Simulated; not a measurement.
# O_S-Li_Zn (+1) in a 54-atom cell of ZnS (F-43m), part 2 of 2

Aim: the structure, spin and electronic states of O_S-Li_Zn in ZnS (F-43m) with charge +1. The model is a cell of 54 host atoms with 1 S and 1 Zn taken out and 1 O and 1 Li put in.

Plane-wave PAW DFT, r2SCAN; relaxation and single points of a defect supercell at fixed charge in a uniform background.

So far: Starting point; Relaxing the atoms, r2SCAN.

In doubt: warnings of the run leave room for a lower electronic state (step 2), so energies may not be the lowest and differences between runs may mislead.

## 2. Relaxing the atoms, r2SCAN (continued)

Level of this step: plane-wave PAW DFT, r2SCAN; relaxation of all atoms of a defect supercell at fixed charge in a uniform background; PAW set soft_1.

The steps of the relaxation:

```
step  energy less that of the first step (eV)  largest force component (eV/Å)
   1                                   0.0000                          1.3447
   2                                  -1.1406                          1.1334
   3                                  -1.8014                          0.1808
   4                                  -1.8467                          0.1311
   5                                  -1.8561                          0.0547
   6                                  -1.8578                          0.0111
   7                                  -1.8578                          0.0112
```

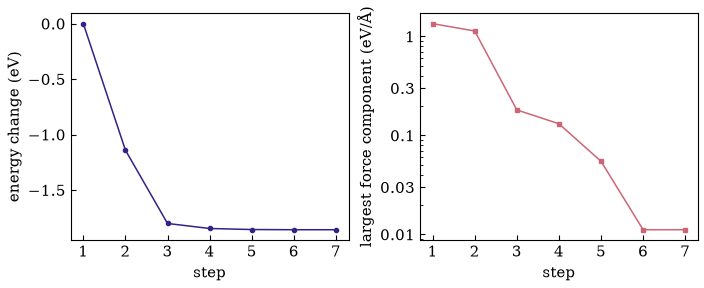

Energy and largest force along the relaxation.

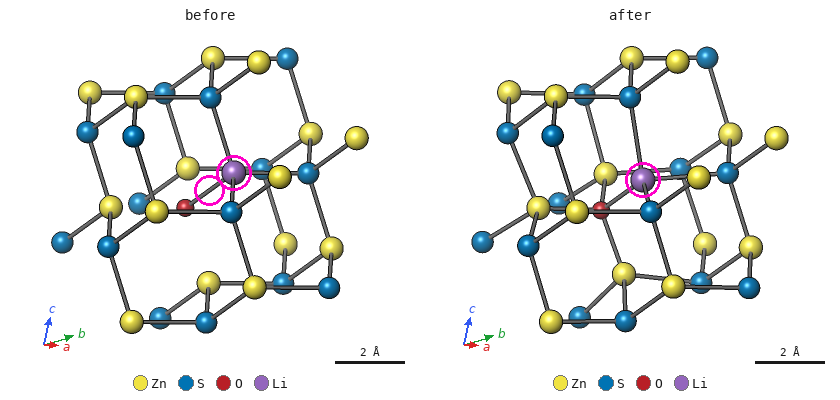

Before and after: the atoms that start within 5 Å of the centre. Li35, which moves most, is ringed if it is among them. A ring with no atom in it marks the empty centre.

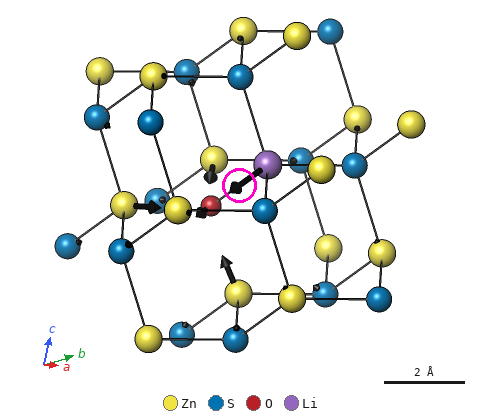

Displacements in the relaxation from the typed sites near the centre, exaggerated, the mean shift taken out; the longest in the cell stands for 0.49 Å. A ring marks the centre wherever it is empty.

The atoms that moved most (Å, from the sites as typed, ahead of the random displacement, the mean shift of all atoms taken out):

```
atom      dx      dy      dz  length
Li35  -0.283  -0.284  -0.283   0.491
Zn17  -0.198   0.152   0.153   0.293
Zn29   0.153  -0.198   0.152   0.293
Zn33   0.152   0.152  -0.198   0.292
 O10  -0.092  -0.092  -0.092   0.160
 S48  -0.036  -0.004   0.057   0.067
 S14  -0.004   0.057  -0.035   0.067
 S22   0.057  -0.035  -0.004   0.067
```

The largest force component ends at 0.0112 eV/Å, within the tolerance of 0.02 eV/Å. The energy fell by 1.86 eV, counted from the randomly displaced start.

The atoms nearest to the centre after the run:

```
atom  distance (Å)
Li35         0.681
 O10         1.322
Zn29         2.681
Zn17         2.682
Zn33         2.683
 S28         2.936
 S16         2.937
 S12         2.938
```

## 3. Single point on the relaxed structure

The relaxed structure is kept and the sampling changed to a 2×2×2 shifted mesh. This run also reports how far each state near the gap is spread.

The sampling is now a 2×2×2 shifted mesh.

qp1.point/input.yaml reads:

```yaml
crystal:
  checkpoint: "../qp1.relax.run"
  host: checkpoint
total_charge: 1
basis:
  ecutwfc: 500
  xc_grid: 2
hamiltonian:
  xc: r2scan
  pseudopotentials: { kind: paw, paw: { folder: soft_1 } }
kpoints:
  mp_grid: { grid: [2, 2, 2], shift: [0.5, 0.5, 0.5] }
scf:
  occupations: { method: fermi_dirac, width: 0.01 }
  max_iter: 100
output:
  forces: true
  eigenvalues: true
  charged_corrections:
    epsilon: 6.09
    static_epsilon: 9.21
    defect_position: [0.291667, 0.625, 0.625]
  eigenstates: { localisation: true }
  populations: true
  band_densities: [{ bands: [v1, v1] }, { bands: [c1, c1] }]
  write_density: true
  write_potential: true
  volumetric_format: npy
checkpoint:
  read: "../qp1.relax.run"
  write: "../qp1.point.run"
  compress: false
  write_wavefunctions: false
  write_every: 100000
```

Launch:

```sh
$ dft run input.yaml --threads 8 --pin off --max-ram 15073MiB --backend cpu --events-out ev --progress --plain --runs-dir out
```

Numbers of over 12 decimals in the logs are rounded to 6 here.

The log of the run:

```text
[...]
crystal.checkpoint: the structure is that of <dir>, a `relax` run, at its step 7: its result, under r2scan at a charge of 1 e; 54 atoms read, 0 with a starting moment; crystal.structure_sha256 for this input is
[...]
Crystal: 54 atoms, lattice volume = 1057.178 Å³
Basis set: ecut = 500 eV, 26813 PW (Γ), exchange–correlation on 180×180×180 points (8 copies of the dense FFT grid, shifted against one another)
Bands: 292, of which v1, the nominal top of the filled ones, is band 238 counted from 1 (237 counted from 0)
Symmetry: 1 space group operations
[...]
k-points: 4 of 8 (time reversal used)
[...]
Stability of the state it starts from, as read at its close in the unpolarized treatment: read negative in part (Ritz values of 1 − χ₀K, real part plus size of imaginary part, from -698 to 401, by its mixing steps under no symmetry)
[...]
SCF iter  13: F=-110848.184482 eV  HF=-110848.184482 eV  |F-HF|=3.90e-8  |Δ(HF+E_count)|=   1.59e-8  Δρ=1.41e-6  dr2=4.43e-8  dr2_τ=3.13e-10  ethr=2.10e-11  ⟨swp⟩=18.8  Hψ=10428  notcnv=0
SCF 1 converged in 13 iterations: F = -110848.184482 eV  dr2 = 4.43e-8
[...]
SCF converged after 13 iterations
Free energy (F): -110848.184482 eV
[...]
Internal energy: -110848.174933 eV  (E = F + TS)
E sigma→0 (E₀):  -110848.179708 eV
Entropy (-TS):   -0.009548 eV (-0.177 meV/atom)
Fermi energy:    5.067644 eV
[...]
--- Forces (eV/Å), atoms counted from 1 ---
  atom   1  Zn     0.01356840     0.02022822     0.01879685
  atom   2  S     -0.01292185    -0.02239353    -0.00690645
  [... 7 atoms left out ...]
  atom  10  O      0.01903635     0.01695195     0.01915631
  [... 1 atom left out ...]
  atom  12  S     -0.02955954    -0.03906587     0.05399567
  [... 3 atoms left out ...]
  atom  16  S     -0.02343995     0.05113321    -0.02880210
  atom  17  Zn     0.01073640     0.00578281     0.00722917
  [... 4 atoms left out ...]
  atom  22  S     -0.01456510    -0.01383270    -0.02442528
  [... 5 atoms left out ...]
  atom  28  S      0.05468409    -0.03038137    -0.02625865
  atom  29  Zn     0.01106123     0.01321294     0.00793756
  [... 3 atoms left out ...]
  atom  33  Zn     0.00674125     0.01388634     0.01106941
  [... 1 atom left out ...]
  atom  35  Li    -0.02201059    -0.01871427    -0.02284681
  [... 12 atoms left out ...]
  atom  48  S     -0.01668528    -0.02404757    -0.01940149
  [... 6 atoms left out ...]
  max |Σ_I F_I| component: 9.56e-4 eV/Å
--- Charged-cell corrections in eV (Makov–Payne, q = +1.000 e, ε = 6.090 of the electrons, 9.210 with the ions) ---
[...]
E_corr1          = +0.335193  (monopole, q²α_M/2εL)
  F Makov-Payne    = n/a  (the rows are of the electrons' constant alone; dft place-levels tells what screens the charge)
[...]
--- Band table (eV) ---
[...]
[... further k-points left out ...]
--- Löwdin populations: 54 sites ---
  site symbol       q [e]
     0     Zn     10.6700
     1      S      7.0721
  [... 7 atoms left out ...]
     9      O      7.2771
  [... 1 atom left out ...]
    11      S      7.0427
  [... 3 atoms left out ...]
    15      S      7.0429
    16     Zn     10.6355
  [... 4 atoms left out ...]
    21      S      7.0948
  [... 5 atoms left out ...]
    27      S      7.0427
    28     Zn     10.6353
  [... 3 atoms left out ...]
    32     Zn     10.6355
  [... 1 atom left out ...]
    34     Li      2.3710
  [... 12 atoms left out ...]
    47      S      7.0949
  [... 6 atoms left out ...]
  spilling = 0.010228 (of n_electrons = 476.000000)
--- Band densities, each state counted as filled ---
  window                                       electrons  max residual (eV)  cut levels
  bands: [v1, v1]                               2.000000             9.9e-5           1
  bands: [c1, c1]                               2.000000             9.9e-5           1
```

The job ended after 95 s (8 threads of Arm Neoverse V2, shared host; peak memory 7.1 GiB; 12 min of CPU time).

Reading the cycles: dr2 is the Hartree energy of the density residual (eV), the measure of convergence; HF is the Harris–Foulkes estimate of the energy, which meets the free energy F at convergence.

Under r2SCAN at a 2×2×2 shifted mesh the largest force component on this structure is 0.05 eV/Å.

States next to the filling edge at the first k-point, on the run's own zero (eigenstates.tsv). The participation number counts the atoms that a state is spread over, of 54; bands count from 0.

```
spin  band  energy (eV)  occupation  participation  largest share on  share
both   231        4.642        2.00           31.6               S30   0.07
both   232        4.643        2.00           31.4               S34   0.07
both   233        4.644        2.00           35.5               S52   0.05
both   234        4.729        2.00           45.2               S26   0.03
both   235        4.863        2.00           28.6               S16   0.10
both   236        4.864        2.00           28.6               S12   0.10
both   237        5.223        0.00           35.0               S16   0.06
both   238        5.224        0.00           34.9               S12   0.07
both   239        8.154        0.00           27.9              Zn29   0.08
both   240        8.939        0.00           46.4              Zn29   0.03
both   241        9.323        0.00           42.5               Zn9   0.04
```

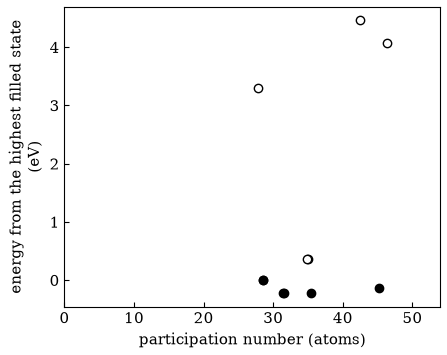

States next to the filling edge at the first k-point: energy against spread. Filled marks are occupied, open marks empty.

Valence electrons by atom (Löwdin), nearest atoms first, with the excess over far atoms of the same element, which can also hold differences between inequivalent host sites (the log counts sites from 0):

```
atom  distance from the centre (Å)  electrons  excess
Li35                          0.68      2.371       -
 O10                          1.32      7.277       -
Zn29                          2.68     10.635  -0.035
Zn17                          2.68     10.635  -0.035
Zn33                          2.68     10.635  -0.035
 S28                          2.94      7.043  -0.044
 S16                          2.94      7.043  -0.043
 S12                          2.94      7.043  -0.044
```

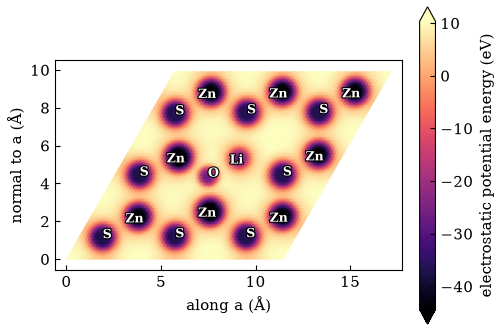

Electrostatic potential energy in the ac plane at fractional y = 0.625, through the centre, with atoms of S and O and Zn and Li within 0.45 Å of it. With pseudopotentials it is smooth inside the atoms' cores, unlike the true potential.

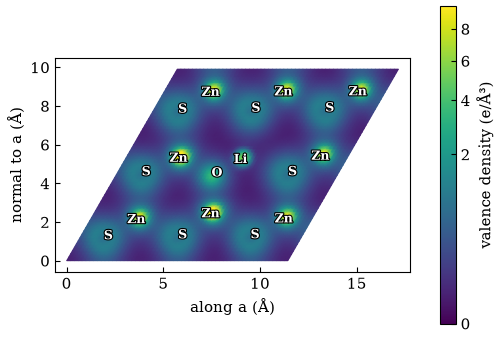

Valence density in the ac plane at fractional y = 0.625, through the centre, with atoms of S and O and Zn and Li within 0.45 Å of it. It is the smooth field of the valence electrons, not physical close to the nuclei. The colour scale is stretched toward low values.

From the caveats of place-levels on the r2SCAN run of this state at a 2×2×2 shifted mesh, each cut to its opening words:

- charge +1: it parts from the run at its places by a charge that spreads by about 4.4 Å along one vector (1.6 Å or more is wide), by its potential at epsilon 6.09, taken [...]
- charge +1: a band-filling correction moves a carrier to the host's band edge, which changes its energy by -0.200 eV

## 4. What came out

| Property | Result |
| --- | --- |
| charge | +1 |
| total moment | none, the run has no spin polarisation |
| energy gained in the first finished relaxation of this state as set up | 1.86 eV, from the randomly displaced start |
| largest displacement from the ideal sites | 0.49 Å |
| atoms nearest to the centre | Li 0.68, O 1.32, Zn 2.68, Zn 2.68, Zn 2.68, S 2.94, S 2.94, S 2.94 Å |
| states at the filling edge | filled in part |

At charge +1 the cell relaxes by 1.86 eV from its start (a figure that depends in part on that start) in its first finished relaxation; after the last one (r2SCAN) atoms stand up to 0.49 Å from the ideal sites. place-levels (r2SCAN) holds charge +1 at 0 μB (lowest) and 2 μB (0.13 eV over the lowest), and puts (+1/0) at 0.00 eV (with band filling) above the valence top, with a gap of 2.70 eV. The energy fell by 1.858 eV from the randomly displaced start; against the sites as typed, Li35 ends farthest off, by 0.49 Å, once the mean shift is taken out. Against a neutral run at the same places, place-levels reads the difference in charge as wide (4.39 Å where it is widest against the cell, wide from 1.62 Å); the carrier so read can be that of either run. Under r2SCAN at a 2×2×2 shifted mesh, some levels at the filling edge are filled in part, under a smearing of 0.01 eV. Under r2SCAN at a 2×2×2 shifted mesh, the place-levels run that reads this state adds a band-filling term of -0.20 eV, which it does where it finds carriers beyond a band edge of the host. Keep in mind: r2SCAN makes the gap too small and tends to spread out bound carriers.

[Logs are printed without paths, hosts, clocks, repeated set-up lines and the standing remarks that a program may print on its own settings, such as how far it seeks lower states.]

[Hosts, paths, dates, database ids (printed as entryN), source tags and the programs' standing remarks are cut or masked in the printed files.]

[A defect's name tells the site on which it was built; relaxed atoms can leave that site.]

[For some hosts the program warned that the k-mesh of the response run may be too coarse for force constants and the static dielectric constant; such warnings are not shown here.]
